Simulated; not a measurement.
# Ga3Ni2: magnetic order and moments

Aim, for Ga3Ni2: make a base run at the listed cell, then find which magnetic order is lowest, then follow the energy without spin against volume.

Program: an electronic-structure code. Level of theory: DFT PBEsol, scalar-relativistic, plane waves, PAW. These are calculated values, not measurements.

### 1 Starting point

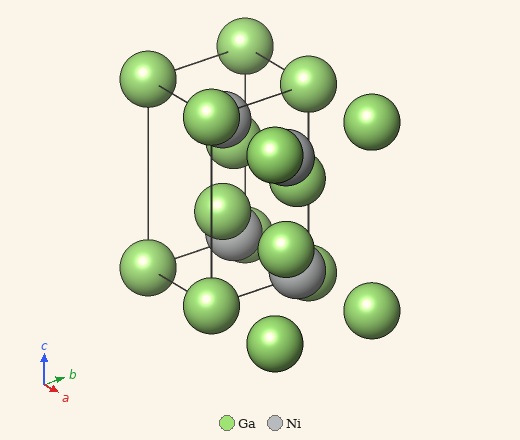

The starting structure, seen slightly off an axis (gallium green, nickel light grey). 2×1×1 cells are drawn. Atoms on the faces are drawn again on the opposite ones.

Coordinates:

```
Ga Ni
1.0
     4.05000    0.00000    0.00000
    -2.02500    3.50740    0.00000
     0.00000    0.00000    4.89000
Ga Ni
3 2
Direct
  0.00000 0.00000 0.00000
  0.33333 0.66667 0.62500
  0.66667 0.33333 0.37500
  0.33333 0.66667 0.13800
  0.66667 0.33333 0.86200
```

Source of the structure: the Crystallography Open Database. It is taken as it stands there.

### 2 Quick check of gap, pressure and forces

Contents of input.yaml:

```yaml
crystal:
  lattice:
    - [4.0499987506, 0.0, 0.0]
    - [-2.0249993753, 3.5074018033, 0.0]
    - [0.0, 0.0, 4.89]
  atoms:
    - { symbol: Ga, position: [0.0, 0.0, 0.0] }
    - { symbol: Ga, position: [0.3333333333, 0.6666666667, 0.625] }
    - { symbol: Ga, position: [0.6666666667, 0.3333333333, 0.375] }
    - { symbol: Ni, position: [0.3333333333, 0.6666666667, 0.138], spin: 2.0 }
    - { symbol: Ni, position: [0.6666666667, 0.3333333333, 0.862], spin: 2.0 }
basis:
  ecutwfc: 420
kpoints:
  mp_grid: { grid: [6, 6, 4] }
hamiltonian:
  xc: pbesol
scf:
  occupations: { method: gaussian, width: 0.1 }
output:
  forces: true
  stress: true
  eigenvalues: true
  populations: true
magnetization:
  spin_polarized: true
```

On the command line:

```sh
> dft run input.yaml --threads 1 --pin off --max-ram 2560MiB --backend cpu --events-out ev --progress --plain --runs-dir out
```

Standard output (excerpt; [...] marks lines left out):

```text
[...]
WARN: the starting moments were not kept: the SCF closed with an absolute magnetisation of 9.6e-7 μB, where they sum to 4 μB in size (2 sites). That is at most 0.1 of that sum. Measured as dr2_m measures the in/out step, that magnetisation stands 4.9e-13 eV from none, at or under the [...]
SCF converged after 14 iterations
Magnetization: -0.0000 μB (37.5000 up, 37.5000 down)
Absolute magnetization: 0.0000 μB (∫|ρ↑−ρ↓|, with the PAW one-centre terms)
Spin contamination: 0.0000 ħ² per cell (⟨S²⟩ above its minimum at these occupations)
Per-site moments (μB) at R_I (Å): [(1.791686988675745e-8, 1.0038998066640041), (2.8513132280196627e-8, 0.982339875), (2.8513132264746012e-8, 0.9823398749999998), (-2.243271368165627e-7, 0.982339875), (-2.2432713669384268e-7, 0.9823398749999998)]
Free energy (F): -22841.763087 eV
[...]
E sigma→0 (E₀):  -22841.760237 eV
Entropy (-TS):   -0.005699 eV (-1.140 meV/atom)
Fermi energy:    13.816491 eV
[...]
--- Forces (eV/Å), atoms counted from 1 ---
  atom   1  Ga     0.00000000     0.00000000     0.00000000
  atom   2  Ga     0.00000000    -0.00000000     0.84495349
  atom   3  Ga    -0.00000000     0.00000000    -0.84495349
  atom   4  Ni     0.00000000     0.00000000    -0.21146648
  atom   5  Ni     0.00000000    -0.00000000     0.21146648
[...]
--- Stress (GPa, compression-positive) ---
       -2.745483      -0.000000       0.000000
       -0.000000      -2.745483      -0.000000
        0.000000       0.000000      -5.389318
  P = ⅓ Tr σ = -3.6268 GPa (-36.268 kbar)
--- Band table (eV; the first three rows and the last of 48) ---
[...]
--- Löwdin populations: 5 sites ---
  site symbol       q [e]    m [muB]
     0     Ga     13.3810     0.0000
     1     Ga     13.2750     0.0000
     2     Ga     13.2750     0.0000
     3     Ni     17.3953    -0.0000
     4     Ni     17.3953    -0.0000
  spilling = 0.003712 (of n_electrons = 75.000000)
```

It took 14 s on 1 thread of Arm Neoverse V2, shared host; peak memory 0.44 GiB.

Site by site:

| atom | Löwdin electrons |
| --- | --- |
| Ga1 | 13.38 |
| Ga2 | 13.27 |
| Ga3 | 13.27 |
| Ni4 | 17.40 |
| Ni5 | 17.40 |

The Löwdin counts miss 0.28 of the 75 electrons, which the atomic orbitals do not span, so they are no charges.

Read-out: pressure -3.6 GPa, largest force 0.84 eV/Å, gap on this mesh none (metal). By this gap the next run takes a mesh of 12×12×8.

### 3 Base run on a denser mesh

Contents of input.yaml:

```yaml
crystal:
  lattice:
    - [4.0499987506, 0.0, 0.0]
    - [-2.0249993753, 3.5074018033, 0.0]
    - [0.0, 0.0, 4.89]
  atoms:
    - { symbol: Ga, position: [0.0, 0.0, 0.0] }
    - { symbol: Ga, position: [0.3333333333, 0.6666666667, 0.625] }
    - { symbol: Ga, position: [0.6666666667, 0.3333333333, 0.375] }
    - { symbol: Ni, position: [0.3333333333, 0.6666666667, 0.138] }
    - { symbol: Ni, position: [0.6666666667, 0.3333333333, 0.862] }
basis:
  ecutwfc: 420
kpoints:
  mp_grid: { grid: [12, 12, 8] }
hamiltonian:
  xc: pbesol
scf:
  occupations: { method: gaussian, width: 0.1 }
output:
  forces: true
  stress: true
  eigenvalues: true
  populations: true
```

On the command line:

```sh
> dft run input.yaml --threads 1 --pin off --max-ram 2560MiB --backend cpu --events-out ev --progress --plain --runs-dir out
```

Standard output (excerpt; [...] marks lines left out):

```text
Warning: RAYON_NUM_THREADS=1 ignored (pool sized by the plan → 1); use --threads N
[...]
Pseudopotentials: kind: paw
Pseudopotential: Ga, paw, valence charge 13, recommended cutoff 420 eV (normal), Ga.paw
Pseudopotential: Ni, paw, valence charge 18, recommended cutoff 420 eV (normal), Ni.paw
Functional definition: PBEsol
[...]
Crystal: 5 atoms, lattice volume = 69.462 Å³
Basis set: ecut = 420 eV, 1373 PW (Γ), exchange–correlation on 60×60×72 points (8 copies of the dense FFT grid, shifted against one another)
Bands: 45, of which v1, the nominal top of the filled ones, is band 38 counted from 1 (37 counted from 0)
Symmetry: 12 space group operations
Space group: P-3m1 (ITA 164), of the structure as read, at distance tolerance 4.1e-5 Å
k-points: 131 of 1152
[...]
SCF converged after 8 iterations
Free energy (F): -22841.742881 eV
[...]
E sigma→0 (E₀):  -22841.738271 eV
Entropy (-TS):   -0.009220 eV (-1.844 meV/atom)
Fermi energy:    13.707850 eV
[...]
--- Forces (eV/Å), atoms counted from 1 ---
  atom   1  Ga     0.00000000     0.00000000     0.00000000
  atom   2  Ga     0.00000000    -0.00000000     0.81788298
  atom   3  Ga    -0.00000000     0.00000000    -0.81788298
  atom   4  Ni    -0.00000000     0.00000000    -0.20812086
  atom   5  Ni    -0.00000000    -0.00000000     0.20812086
[...]
--- Stress (GPa, compression-positive) ---
       -3.600513      -0.000000       0.000000
       -0.000000      -3.600513       0.000000
        0.000000       0.000000      -3.815964
  P = ⅓ Tr σ = -3.6723 GPa (-36.723 kbar)
--- Band table (eV; the first three rows and the last of 131) ---
[...]
--- Löwdin populations: 5 sites ---
  site symbol       q [e]
     0     Ga     13.3794
     1     Ga     13.2810
     2     Ga     13.2810
     3     Ni     17.3904
     4     Ni     17.3904
  spilling = 0.003704 (of n_electrons = 75.000000)
```

Run time: 22 s. Hardware: 1 thread of Arm Neoverse V2, shared host; peak memory 0.54 GiB.

By site:

```
atom  Löwdin electrons
 Ga1             13.38
 Ga2             13.28
 Ga3             13.28
 Ni4             17.39
 Ni5             17.39
```

The Löwdin counts miss 0.28 of the 75 electrons, which the atomic orbitals do not span, so they are no charges.

Read-out: -4568.3477 eV/atom at zero smearing, pressure -3.67 GPa, largest force 0.818 eV/Å and no gap on the mesh.

### 4 Start: large parallel starting moments

input.yaml: that of step 3 with these lines changed.

```diff
@@ -9,4 +9,4 @@
     - { symbol: Ga, position: [0.6666666667, 0.3333333333, 0.375] }
-    - { symbol: Ni, position: [0.3333333333, 0.6666666667, 0.138] }
-    - { symbol: Ni, position: [0.6666666667, 0.3333333333, 0.862] }
+    - { symbol: Ni, position: [0.3333333333, 0.6666666667, 0.138], spin: 3.5 }
+    - { symbol: Ni, position: [0.6666666667, 0.3333333333, 0.862], spin: 3.5 }
 basis:
@@ -19,2 +19,3 @@
   occupations: { method: gaussian, width: 0.1 }
+  lower_state_search: "off"
 output:
@@ -24 +25,3 @@
   populations: true
+magnetization:
+  spin_polarized: true
```

On the command line:

```sh
> dft run input.yaml --threads 1 --pin off --max-ram 2560MiB --backend cpu --events-out ev --progress --plain --runs-dir out
```

Standard output (excerpt; [...] marks lines left out):

```text
Warning: RAYON_NUM_THREADS=1 ignored (pool sized by the plan → 1); use --threads N
[...]
[... 4 set-up lines as earlier in the session ...]
[...]
Crystal: 5 atoms, lattice volume = 69.462 Å³
Basis set: ecut = 420 eV, 1373 PW (Γ), exchange–correlation on 60×60×72 points (8 copies of the dense FFT grid, shifted against one another)
Bands: 50, of which v1, the nominal top of the filled ones, is band 38 counted from 1 (37 counted from 0)
[... 2 set-up lines as earlier in the session ...]
Magnetic group: BNS 164.85 (UNI 1315), of the structure as read, at distance tolerance 4.1e-5 Å
k-points: 131 of 1152
[...]
Starting moments: Σ|m| = 7 μB on 2 of 5 sites
[...]
WARN: the starting moments were not kept: the SCF closed with an absolute magnetisation of 1.3e-5 μB, where they sum to 7 μB in size (2 sites). That is at most 0.1 of that sum. Measured as dr2_m measures the in/out step, that magnetisation stands 5.5e-11 eV from none, at or under the [...]
Free energy (F): -22841.742881 eV
[...]
E sigma→0 (E₀):  -22841.738271 eV
Entropy (-TS):   -0.009220 eV (-1.844 meV/atom)
Fermi energy:    13.707836 eV
[...]
--- Forces (eV/Å), atoms counted from 1 ---
  atom   1  Ga     0.00000000    -0.00000000     0.00000000
  atom   2  Ga     0.00000000    -0.00000000     0.81788900
  atom   3  Ga    -0.00000000     0.00000000    -0.81788900
  atom   4  Ni     0.00000000     0.00000000    -0.20813644
  atom   5  Ni    -0.00000000    -0.00000000     0.20813644
[...]
--- Stress (GPa, compression-positive) ---
       -3.600434       0.000000       0.000000
       -0.000000      -3.600434       0.000000
        0.000000       0.000000      -3.815960
  P = ⅓ Tr σ = -3.6723 GPa (-36.723 kbar)
--- Band table (eV; the first three rows and the last of 262) ---
[...]
--- Löwdin populations: 5 sites ---
  site symbol       q [e]    m [muB]
     0     Ga     13.3794     0.0000
     1     Ga     13.2810    -0.0000
     2     Ga     13.2810    -0.0000
     3     Ni     17.3904    -0.0000
     4     Ni     17.3904    -0.0000
  spilling = 0.003704 (of n_electrons = 75.000000)
```

Run time: 82 s. Hardware: 1 thread of Arm Neoverse V2, shared host; peak memory 0.8 GiB.

Read-out: -4568.3477 eV/atom at zero smearing, pressure -3.67 GPa, largest force 0.818 eV/Å and no gap on the mesh. The moments have vanished. The log warns that the starting moments were lost.

### 5 Magnetic start: antiferromagnetic in the cell, signs +-

input.yaml: that of step 4 with these lines changed.

```diff
@@ -9,4 +9,4 @@
     - { symbol: Ga, position: [0.6666666667, 0.3333333333, 0.375] }
-    - { symbol: Ni, position: [0.3333333333, 0.6666666667, 0.138], spin: 3.5 }
-    - { symbol: Ni, position: [0.6666666667, 0.3333333333, 0.862], spin: 3.5 }
+    - { symbol: Ni, position: [0.3333333333, 0.6666666667, 0.138], spin: 2.0 }
+    - { symbol: Ni, position: [0.6666666667, 0.3333333333, 0.862], spin: -2.0 }
 basis:
@@ -25,2 +25,6 @@
   populations: true
+  write_density: true
+  write_potential: true
+  elf: true
+  volumetric_format: npy
 magnetization:
```

On the command line:

```sh
> dft run input.yaml --threads 1 --pin off --max-ram 2560MiB --backend cpu --events-out ev --progress --plain --runs-dir out
```

Standard output (excerpt; [...] marks lines left out):

```text
Warning: RAYON_NUM_THREADS=1 ignored (pool sized by the plan → 1); use --threads N
[...]
[... 4 set-up lines as earlier in the session ...]
[...]
Crystal: 5 atoms, lattice volume = 69.462 Å³
Basis set: ecut = 420 eV, 1373 PW (Γ), exchange–correlation on 60×60×72 points (8 copies of the dense FFT grid, shifted against one another)
Bands: 48, of which v1, the nominal top of the filled ones, is band 38 counted from 1 (37 counted from 0)
Symmetry: 6 space group operations
Space group: P3m1 (ITA 156), of the structure as read, at distance tolerance 4.1e-5 Å
Magnetic group: BNS 164.87 (UNI 1317), of the structure as read, at distance tolerance 4.1e-5 Å
k-points: 131 of 1152 (time reversal used)
[...]
Starting moments: Σ|m| = 4 μB on 2 of 5 sites
Starting magnetic order: antiferromagnet; an inversion exchanges its spin sublattices: spin-degenerate at every k-point
[...]
WARN: the starting moments were not kept: the SCF closed with an absolute magnetisation of 9.3e-6 μB, where they sum to 4 μB in size (2 sites). That is at most 0.1 of that sum. Measured as dr2_m measures the in/out step, that magnetisation stands 2.2e-11 eV from none, at or under the [...]
Free energy (F): -22841.742881 eV
[...]
E sigma→0 (E₀):  -22841.738271 eV
Entropy (-TS):   -0.009220 eV (-1.844 meV/atom)
Fermi energy:    13.707850 eV
[...]
--- Forces (eV/Å), atoms counted from 1 ---
  atom   1  Ga     0.00000000    -0.00000000     0.00000033
  atom   2  Ga     0.00000000    -0.00000000     0.81788745
  atom   3  Ga    -0.00000000     0.00000000    -0.81788523
  atom   4  Ni     0.00000000     0.00000000    -0.20811515
  atom   5  Ni    -0.00000000    -0.00000000     0.20811298
[...]
--- Stress (GPa, compression-positive) ---
       -3.600548       0.000000       0.000000
       -0.000000      -3.600548       0.000000
        0.000000       0.000000      -3.816003
  P = ⅓ Tr σ = -3.6724 GPa (-36.724 kbar)
--- Band table (eV; the first three rows and the last of 262) ---
[...]
--- Löwdin populations: 5 sites ---
  site symbol       q [e]    m [muB]
     0     Ga     13.3794    -0.0000
     1     Ga     13.2810     0.0000
     2     Ga     13.2810    -0.0000
     3     Ni     17.3904     0.0000
     4     Ni     17.3904    -0.0000
  spilling = 0.003704 (of n_electrons = 75.000000)
```

Run time: 2.7 min. Hardware: 1 thread of Arm Neoverse V2, shared host; peak memory 0.79 GiB.

By site:

```
atom  Löwdin electrons
 Ga1             13.38
 Ga2             13.28
 Ga3             13.28
 Ni4             17.39
 Ni5             17.39
```

The Löwdin counts miss 0.28 of the 75 electrons, which the atomic orbitals do not span, so they are no charges.

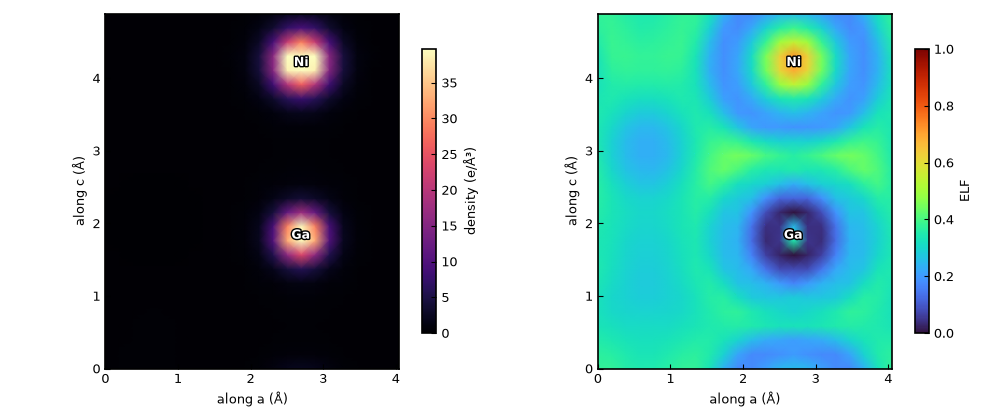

Density (left) and ELF (right) in a lattice plane of the grid's cell (edges 4.05 and 4.89 Å, at 0.333 of the third edge), which holds Ga and Ni. Only atoms in the plane are labelled; the density scale stops at 39.71 e/Å³. Both are smooth fields of the valence electrons: close to the nuclei they are not physical.

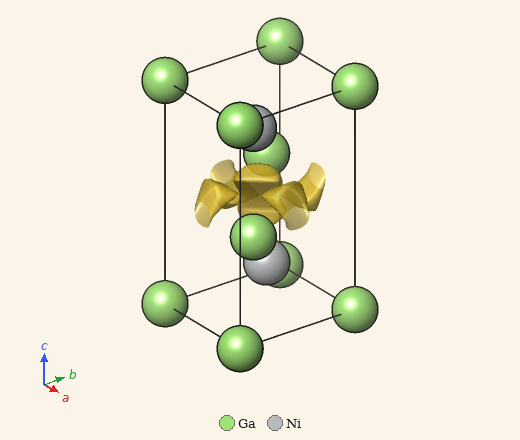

Surface of ELF = 0.43, drawn in one cell.

Outside the cores ELF peaks at 0.49 on the Ga–Ga line, 1.4 Å from Ga.

Read-out: -4568.3477 eV/atom at zero smearing, pressure -3.67 GPa, largest force 0.818 eV/Å and no gap on the mesh. The moments have vanished. The log warns that the starting moments were lost.

### 6 Which state is lowest

All runs keep the base geometry. Signs run over the atoms with starting moments. Energies are extrapolated to zero smearing. Site moments are spin moments in atom-centred spheres that scale with the neighbour distance.

```csv
start,ends,energy above the lowest (meV/atom),site moments (μB),gap on the mesh (eV),pressure (GPa),CPU time
no spin,non-magnetic (imposed),0.00,none,metal,-3.7,22 s
large parallel starting moments,non-magnetic,0.00,none over 0.05,metal,-3.7,82 s
"antiferromagnetic in the cell, signs +-",non-magnetic,0.00,none over 0.05,metal,-3.7,2.7 min
```

[end of part 1 of 2]
